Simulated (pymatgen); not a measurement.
# MnCrAs: X-ray and neutron lines compared

MnCrAs in the tetragonal space group P4/nmm; a = 3.578 Å and c = 6.126 Å (computed by DFT). Both patterns were computed from this one structure by kinematic theory, for X-rays of 1.2398 Å and neutrons of 1.1545 Å (nuclear scattering alone). The axis d doesn’t depend on the wavelength, so lines of the same planes stand at the same place.

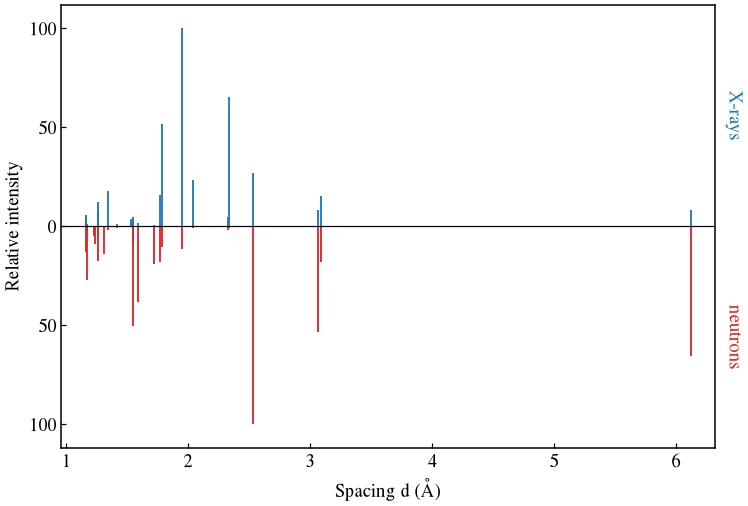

In the range that both cover, (112) (d = 1.951 Å) is the strongest line with X-rays and (110) (d = 2.530 Å) with neutrons. (110) goes from 27 % with X-rays to 100 % with neutrons. (112) goes from 100 % with X-rays to 11 % with neutrons. X-rays scatter from electrons, so As with 33 of them outweighs Cr with 24, and the atoms' scattering falls off towards small d. Neutrons scatter from nuclei, without such a fall-off, and with scattering lengths that have nothing to do with the number of electrons: 6.6 fm for As, −3.7 fm for Mn and 3.6 fm for Cr. The negative sign of Mn means a phase opposite to that of the other nuclei. The X-ray pattern was computed with B factors of 1.2 to 1.5 Å², the neutron pattern with B factors of 0.8 to 0.9 Å². Both patterns are scaled to their strongest line in the range shown; lines under about 0.5 % are missing. Whether MnCrAs takes this structure at room conditions isn't tested here.

Measured cost of the runs behind these results (pymatgen, MnCrAs), all on 1 thread of Arm Neoverse V2, shared host:

| run | wall time |
| --- | --- |
| X-ray powder pattern | 1.2 s |
| neutron powder pattern | 1.2 s |
